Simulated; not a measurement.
# V_P (0) in a 54-atom cell of BP (F-43m), part 2 of 2

One charge state (0) of a vacancy in BP (F-43m), run in a cell of 54 host atoms with 1 P taken out.

Plane-wave PAW DFT, r2SCAN and PBEsol; relaxation and single points of a defect supercell.

So far: The starting structure; Relaxing the atoms, r2SCAN.

### Step 2. Relaxing the atoms, r2SCAN (continued)

Level of this step: plane-wave PAW DFT, r2SCAN; relaxation of all atoms of a defect supercell.

Relaxation path:

```csv
step,energy less that of the first step (eV),largest force component (eV/Å)
1,0.0000,1.7466
2,-1.4466,0.9236
3,-1.8290,0.0879
4,-1.8306,0.0366
5,-1.8315,0.0092
```

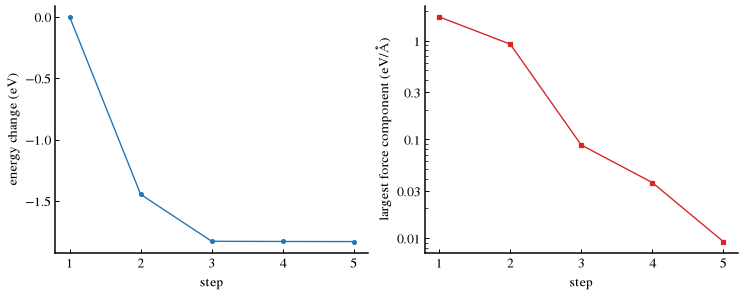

Energy and largest force along the relaxation.

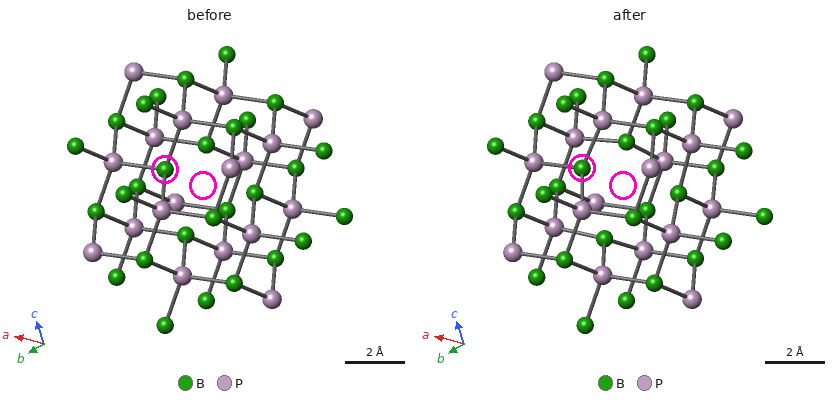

Before and after: the atoms that start within 5 Å of the centre. B34, which moves most, is ringed if it is among them. A ring with no atom in it marks the empty centre.

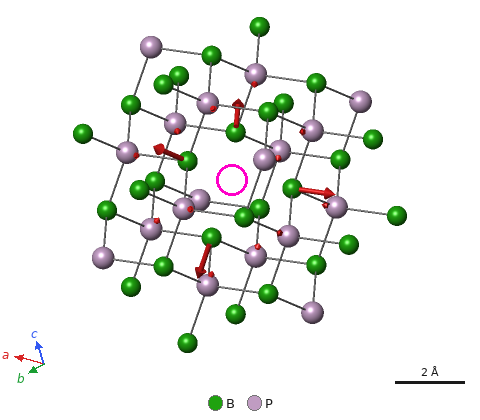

Displacements in the relaxation from the typed sites near the centre, exaggerated, the mean shift taken out; the longest in the cell stands for 0.16 Å. A ring marks the centre wherever it is empty.

The atoms that moved most (Å, from the sites as typed, ahead of the random displacement, the mean shift of all atoms taken out):

```csv
atom,dx,dy,dz,length
B34,0.093,0.092,0.093,0.160
B28,-0.084,0.082,-0.084,0.144
B16,0.082,-0.083,-0.083,0.144
B32,-0.083,-0.083,0.082,0.143
P4,0.015,-0.010,0.015,0.023
P45,-0.010,0.015,0.015,0.023
P8,0.014,0.014,-0.010,0.023
P6,0.008,-0.015,0.015,0.023
```

The largest force component ends at 0.0092 eV/Å, within the tolerance of 0.02 eV/Å. The energy fell by 1.83 eV, counted from the randomly displaced start.

The atoms nearest to the centre after the run:

```csv
atom,distance (Å)
B28,2.105
B16,2.108
B32,2.110
B34,2.126
P6,3.183
P4,3.184
P21,3.184
P47,3.185
P45,3.186
P11,3.188
P8,3.188
P25,3.188
P51,3.189
P27,3.190
P13,3.191
P15,3.192
```

### Step 3. Single point

This run also reports how far each state near the gap is spread, and the spin density at the nuclei.

Input file q0_M1.point/input.yaml:

```yaml
crystal:
  checkpoint: "../q0_M1.relax.run"
  host: checkpoint
basis:
  ecutwfc: 500
  xc_grid: 2
hamiltonian:
  xc: r2scan
kpoints:
  mp_grid: { grid: [2, 2, 2], shift: [0.5, 0.5, 0.5] }
magnetization:
  spin_polarized: true
  initial_magnetization: 1
  spin_locking: { lock_magnetization: hard }
scf:
  occupations: { method: fixed }
  max_iter: 60
output:
  forces: true
  eigenvalues: true
  charged_corrections:
    epsilon: 9.31
    static_epsilon: 9.42
    defect_position: [0.25, 0.583333, 0.583333]
  eigenstates: { localisation: true }
  populations: true
  efg: {}
checkpoint:
  read: "../q0_M1.relax.run"
  write: "../q0_M1.point.run"
  compress: false
  write_wavefunctions: false
  write_every: 100000
```

The run is started by

```console
dft run input.yaml --threads 4 --pin off --max-ram 7536MiB --backend cpu --events-out ev --progress --plain --runs-dir out
```

Numbers of over 12 decimals in the logs are rounded to 6 here.

Log:

```text
[...]
Warning: at least one further symmetry operation maps every atom of the structure, as the run holds it, onto an atom to within 2.74e-5 (fractional), and is not used: no operation is sought that the atoms, as the run holds them, miss by more than 2.00e-5, [...]
[...]
crystal.checkpoint: the structure is that of <dir>, a `relax` run, at its step 5: its result, under r2scan at a charge of 0 e; 53 atoms read, 0 with a starting moment; crystal.structure_sha256 for this input is
[...]
Crystal: 53 atoms, lattice volume = 630.197 Å³
Basis set: ecut = 500 eV, 16049 PW (Γ), exchange–correlation on 144×144×144 points (8 copies of the dense FFT grid, shifted against one another)
Bands: 159, of which v1, the nominal top of the filled ones, is band 106 counted from 1 (105 counted from 0)
Symmetry: 1 space group operations
[...]
k-points: 4 of 8 (time reversal used)
[...]
Stability of the state it starts from, as read at its close in the collinear treatment: not read, because the mixer in use, unlike msr1, does not test its closes by its own steps (another_mixer); its run was given moments
Starting moments: Σ|m| = 1 μB on 53 of 53 sites; this step starts from the density that it was given
[...]
SCF iter   1: F=—  HF=-23985.632767 eV  |F-HF|=—  |Δ(HF+E_count)|=         —  Δρ=6.31e-7 (↑6.31e-7 ↓6.21e-7)  dr2=9.66e-9  dr2_τ=5.34e-11  dr2_m=1.21e-11  M=1.000 μB ∫|m|=1.186 μB  β_m=1.20  ethr=1.46e-11  ⟨swp⟩=3.5  Hψ=2985  notcnv=0
[...]
SCF iter   2: F=-23985.632767 eV  HF=-23985.632767 eV  |F-HF|=5.89e-9  |Δ(HF+E_count)|=   3.89e-9  Δρ=4.88e-7 (↑4.88e-7 ↓4.85e-7)  dr2=5.73e-9  dr2_τ=3.12e-11  dr2_m=3.55e-12  M=1.000 μB ∫|m|=1.186 μB  ethr=4.58e-12  ⟨swp⟩=2.9  Hψ=2143  notcnv=0
SCF 1 converged in 2 iterations: F = -23985.632767 eV  dr2 = 5.73e-9
[...]
this state was not tested for a lower state beside it, because the mixer in use, unlike msr1, does not test its closes by its own steps (another_mixer; see scf.mixing.algorithm and scf.lower_state_search)
SCF converged after 2 iterations
Magnetization: 1.0000 μB (106.0000 up, 105.0000 down)
Absolute magnetization: 1.1892 μB (∫|ρ↑−ρ↓|, with the PAW one-centre terms)
[...]
Per-site moments (μB) at R_I (Å): [(0.00199979, 0.810092), (-0.000775301, 0.810192), (0.00322426, 0.808311), [... 50 left out ...]
Free energy (F): -23985.632767 eV
[...]
Internal energy: -23985.632767 eV  (E = F + TS)
E sigma→0 (E₀):  -23985.632767 eV
Fermi energy:    9.976946 (↑ 9.976946, ↓ 8.691324) eV
[...]
--- Forces (eV/Å), atoms counted from 1 ---
  atom   1  B      0.00029911     0.00057436     0.00086825
  atom   2  P      0.00162396    -0.00159574    -0.00406129
  [... 1 atom left out ...]
  atom   4  P     -0.00840033    -0.00529638    -0.00812186
  [... 1 atom left out ...]
  atom   6  P      0.00747539     0.00695554    -0.00744301
  [... 4 atoms left out ...]
  atom  11  P      0.00217505     0.00219042    -0.00364355
  [... 4 atoms left out ...]
  atom  16  B      0.00380796    -0.00359682    -0.00042381
  [... 4 atoms left out ...]
  atom  21  P     -0.00721642     0.00569777     0.00633603
  [... 6 atoms left out ...]
  atom  28  B      0.00000396    -0.00281796     0.00137308
  [... 3 atoms left out ...]
  atom  32  B     -0.00286125    -0.00460625     0.00327959
  [... 1 atom left out ...]
  atom  34  B      0.00516120     0.00527160     0.00590649
  [... 10 atoms left out ...]
  atom  45  P     -0.00546758    -0.00536303    -0.00515433
  [... 1 atom left out ...]
  atom  47  P      0.00222703     0.00254846    -0.00257170
  [... 6 atoms left out ...]
  max |Σ_I F_I| component: 1.36e-3 eV/Å
--- PAW observables at the nuclei: V_zz in 10²¹ V/m², potentials from the cell's mean, atoms counted from 1 ---
  [... 6 lines on atoms farther from the defect left out ...]
  atom   4  P  V_zz =    +0.939570   η = 0.3908   by run symmetry: allowed
            electrostatic potential = -1494.766715 V   contact ρ = 15990.463693 e/Å³   contact ρ_s (e/Å³): all electrons +0.000399, valence +0.004991
  [... 2 lines on atoms farther from the defect left out ...]
  atom   6  P  V_zz =    +1.031189   η = 0.6808   by run symmetry: allowed
[...]
atom  11  P  V_zz =    +1.146981   η = 0.6027   by run symmetry: allowed
[...]
atom  16  B  V_zz =    +1.667323   η = 0.0200   by run symmetry: allowed
[...]
atom  21  P  V_zz =    +1.031046   η = 0.6791   by run symmetry: allowed
[...]
atom  28  B  V_zz =    +1.668461   η = 0.0205   by run symmetry: allowed
[...]
atom  32  B  V_zz =    +1.667000   η = 0.0203   by run symmetry: allowed
[...]
atom  34  B  V_zz =    +1.657553   η = 0.0002   by run symmetry: allowed
[...]
atom  45  P  V_zz =    +0.938268   η = 0.3905   by run symmetry: allowed
[...]
atom  47  P  V_zz =    +1.030902   η = 0.6738   by run symmetry: allowed
[...]
--- Band table (eV; the first three rows and the last of 8) ---
[...]
[... further k-points left out ...]
--- Löwdin populations: 53 sites ---
  site symbol       q [e]    m [muB]
     0      B      3.6851     0.0038
     1      P      4.2469    -0.0014
  [... 1 atom left out ...]
     3      P      4.2254    -0.0075
  [... 1 atom left out ...]
     5      P      4.2249    -0.0107
  [... 4 atoms left out ...]
    10      P      4.2217    -0.0077
  [... 4 atoms left out ...]
    15      B      3.5811     0.2384
  [... 4 atoms left out ...]
    20      P      4.2249    -0.0107
  [... 6 atoms left out ...]
    27      B      3.5814     0.2387
  [... 3 atoms left out ...]
    31      B      3.5811     0.2384
  [... 1 atom left out ...]
    33      B      3.5887     0.1716
  [... 10 atoms left out ...]
    44      P      4.2255    -0.0075
  [... 1 atom left out ...]
    46      P      4.2251    -0.0107
  [... 6 atoms left out ...]
  spilling = 0.008890 (of n_electrons = 211.000000)
```

Run time: 44 s. Hardware: 4 threads of Arm Neoverse V2, shared host; peak memory 2.9 GiB.

States next to the filling edge at the first k-point, on the run's own zero (eigenstates.tsv). The participation number counts the atoms that a state is spread over, of 53; bands count from 0.

```csv
spin,band,energy (eV),occupation,participation,largest share on,share
down,99,7.577,1.00,46.8,B30,0.03
down,100,7.577,1.00,46.8,B22,0.03
down,101,7.683,1.00,46.0,B9,0.04
down,102,8.029,1.00,10.8,B34,0.15
down,103,8.404,1.00,47.1,B9,0.03
down,104,8.404,1.00,47.1,B9,0.03
down,105,10.436,0.00,9.0,B34,0.31
down,106,10.721,0.00,44.8,B28,0.07
down,107,10.721,0.00,44.8,B32,0.07
down,108,10.924,0.00,46.8,B34,0.05
down,109,11.022,0.00,30.7,B28,0.12
up,100,7.556,1.00,46.4,B10,0.03
up,101,7.556,1.00,46.4,B14,0.03
up,102,7.668,1.00,46.5,B34,0.05
up,103,8.362,1.00,45.9,B9,0.03
up,104,8.362,1.00,45.9,B9,0.03
up,105,9.977,1.00,6.1,B34,0.38
up,106,10.357,0.00,8.6,B28,0.30
up,107,10.357,0.00,8.6,B32,0.25
up,108,10.841,0.00,48.6,B28,0.05
up,109,10.841,0.00,48.6,B32,0.04
up,110,10.880,0.00,49.3,B34,0.03
```

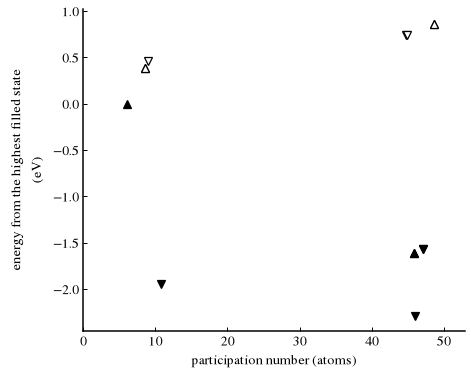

States next to the filling edge at the first k-point: energy against spread. Filled marks are occupied, open marks empty; triangles up and down are the spins.

Under r2SCAN at the first k-point of a 2×2×2 shifted mesh, the highest filled state is spin up, spread over 6 of 53 atoms, and the lowest empty one, 0.38 eV above it, is spin up, spread over 9 of 53 atoms.

Valence electrons by atom (Löwdin), nearest atoms first, with the excess over far atoms of the same element, which can also hold differences between inequivalent host sites (the log counts sites from 0):

```csv
atom,distance from the centre (Å),electrons,excess
B28,2.10,3.581,-0.093
B16,2.11,3.581,-0.093
B32,2.11,3.581,-0.093
B34,2.13,3.589,-0.085
P6,3.18,4.225,-0.023
P4,3.18,4.225,-0.022
P21,3.18,4.225,-0.023
P47,3.19,4.225,-0.022
```

The largest moments in the atoms' spheres: B28 0.09, B32 0.09, B16 0.09, B34 0.08, B18 0.01, B40 0.01 μB.

Contact couplings A = (2/3) μ0 ge μB gN μN ρs / (2S h), for each element's most abundant magnetic isotope:

```csv
atom,isotope,distance from the centre (Å),contact spin density (e/Å³),A (MHz)
B32,11B,2.11,0.470,100.0
B16,11B,2.11,0.470,99.9
B28,11B,2.10,0.469,99.7
B34,11B,2.13,0.378,80.3
B18,11B,4.94,0.162,34.5
B48,11B,4.94,0.162,34.5
B40,11B,4.94,0.162,34.5
B22,11B,4.94,0.127,27.0
B52,11B,4.94,0.127,27.0
B30,11B,4.94,0.127,27.0
```

### Step 4. Single point on the relaxed structure, PBEsol

PBEsol on the same structure is run to see how far the result rests on the functional, though not on the errors that semilocal functionals share.

Input file q0_M1.pbesol/input.yaml:

```yaml
crystal:
  checkpoint: "../q0_M1.relax.run"
  host: checkpoint
basis:
  ecutwfc: 420
  xc_grid: 2
hamiltonian:
  xc: pbesol
kpoints:
  mp_grid: { grid: [2, 2, 2], shift: [0.5, 0.5, 0.5] }
magnetization:
  spin_polarized: true
  initial_magnetization: 1
  spin_locking: { lock_magnetization: hard }
scf:
  occupations: { method: fermi_dirac, width: 0.01 }
  max_iter: 60
output:
  forces: true
  eigenvalues: true
  charged_corrections:
    epsilon: 9.31
    static_epsilon: 9.42
    defect_position: [0.25, 0.583333, 0.583333]
checkpoint:
  write: "../q0_M1.pbesol.run"
  compress: false
  write_wavefunctions: false
  write_every: 100000
```

Log:

```text
[...]
Crystal: 53 atoms, lattice volume = 630.197 Å³
Basis set: ecut = 420 eV, 12339 PW (Γ), exchange–correlation on 144×144×144 points (8 copies of the dense FFT grid, shifted against one another)
Bands: 159, of which v1, the nominal top of the filled ones, is band 106 counted from 1 (105 counted from 0)
Symmetry: 1 space group operations
[...]
k-points: 4 of 8 (time reversal used)
[...]
Starting moments: Σ|m| = 1 μB on 53 of 53 sites
[...]
SCF iter   1: F=—  HF=-23398.252231 eV  |F-HF|=—  |Δ(HF+E_count)|=         —  Δρ=4.35e-2 (↑4.34e-2 ↓4.35e-2)  dr2=4.97e1  dr2_m=3.44e-2  M=1.000 μB ∫|m|=1.002 μB  β_m=0.30  ethr=3.10e-3  ⟨swp⟩=7.0  Hψ=6457  notcnv=0  defer=90
[...]
atom   2  P     -0.00142990    -0.00214258    -0.00436993
  [... 1 atom left out ...]
  atom   4  P     -0.02881758    -0.03894667    -0.02858065
  [... 1 atom left out ...]
  atom   6  P      0.03136468     0.02497564    -0.03009560
  [... 4 atoms left out ...]
  atom  11  P      0.02761280     0.02763362    -0.03644152
  [... 4 atoms left out ...]
  atom  16  B     -0.02257216     0.02166270     0.02483970
  [... 4 atoms left out ...]
  atom  21  P     -0.02982720     0.02379340     0.03024910
  [... 6 atoms left out ...]
  atom  28  B      0.02511293    -0.02908268     0.02650228
  [... 3 atoms left out ...]
  atom  32  B      0.02245997     0.02068491    -0.02314776
  [... 1 atom left out ...]
  atom  34  B     -0.00687981    -0.00669367    -0.00612405
  [... 10 atoms left out ...]
  atom  45  P     -0.03890581    -0.02593154    -0.02577132
  [... 1 atom left out ...]
  atom  47  P      0.02042063     0.02649463    -0.02546722
  [... 6 atoms left out ...]
  max |Σ_I F_I| component: 4.25e-6 eV/Å
--- Band table (eV; the first three rows and the last of 8) ---
[...]
[... further k-points left out ...]
[key lines of the parts left out:]
SCF converged after 12 iterations
Magnetization: 1.0000 μB (106.0000 up, 105.0000 down)
Free energy (F): -23381.096771 eV
Fermi energy:    9.796819 (↑ 9.991369, ↓ 9.112043) eV
```

Run time: 48 s. Hardware: 4 threads; peak memory 2.4 GiB; 3.1 min of CPU time.

Under PBEsol at a 2×2×2 shifted mesh the largest force component on this structure is 0.04 eV/Å.

The largest moments in the atoms' spheres: B32 0.08, B16 0.08, B28 0.08, B34 0.07, B22 0.01, B52 0.01 μB.

From the caveats of place-levels on the r2SCAN run of this state at a 2×2×2 shifted mesh, each cut to its opening words:

- charge 0 (1 μB): its alignment with the host at atomic sites is doubtful: the mean over the far sites moves by -0.1008 eV from their farther parts to their nearer, more than [...]
- charge 0 (1 μB): flagged: stability check not made

### Step 5. What came out

- charge: 0
- total moment: 1.00 μB, locked in the input
- energy gained in the first finished relaxation of this state as set up: 1.83 eV, from the randomly displaced start
- largest displacement from the ideal sites (r2SCAN): 0.16 Å
- atoms nearest to the centre (r2SCAN): B 2.10, B 2.11, B 2.11, B 2.13, P 3.18, P 3.18, P 3.18, P 3.19, P 3.19, P 3.19, P 3.19, P 3.19, P 3.19, P 3.19 Å
- highest filled state at the first k-point: spin up, spread over 6 of 53 atoms
- lowest empty state at the first k-point: 0.38 eV above it, spin up, spread over 9 of 53 atoms
- largest contact hyperfine coupling: 100 MHz (11B, B32)

In words: At charge 0 the cell relaxes by 1.83 eV from its start (a figure that depends in part on that start) in its first finished relaxation; after the last one (r2SCAN) atoms stand up to 0.16 Å from the ideal sites; at the first k-point the highest filled state is spread over 6 of 53 atoms and the lowest empty one lies 0.38 eV above it. place-levels (r2SCAN) holds charge 0 at 1 μB, and puts (+1/0) at 0.60 eV and (0/−1) at 1.41 eV above the valence top, with a gap of 1.41 eV. The energy fell by 1.832 eV from the randomly displaced start; against the sites as typed, B34 ends farthest off, by 0.16 Å, once the mean shift is taken out. Keep in mind: r2SCAN makes the gap too small and tends to spread out bound carriers.

[Logs are printed without paths, hosts, clocks, repeated set-up lines and the standing remarks that a program may print on its own settings, such as how far it seeks lower states.]

[Hosts, paths, dates, database ids (printed as entryN), source tags and the programs' standing remarks are cut or masked in the printed files.]

[A defect's name tells the site on which it was built; relaxed atoms can leave that site.]

[For some hosts the program warned that the k-mesh of the response run may be too coarse for force constants and the static dielectric constant; such warnings are not shown here.]
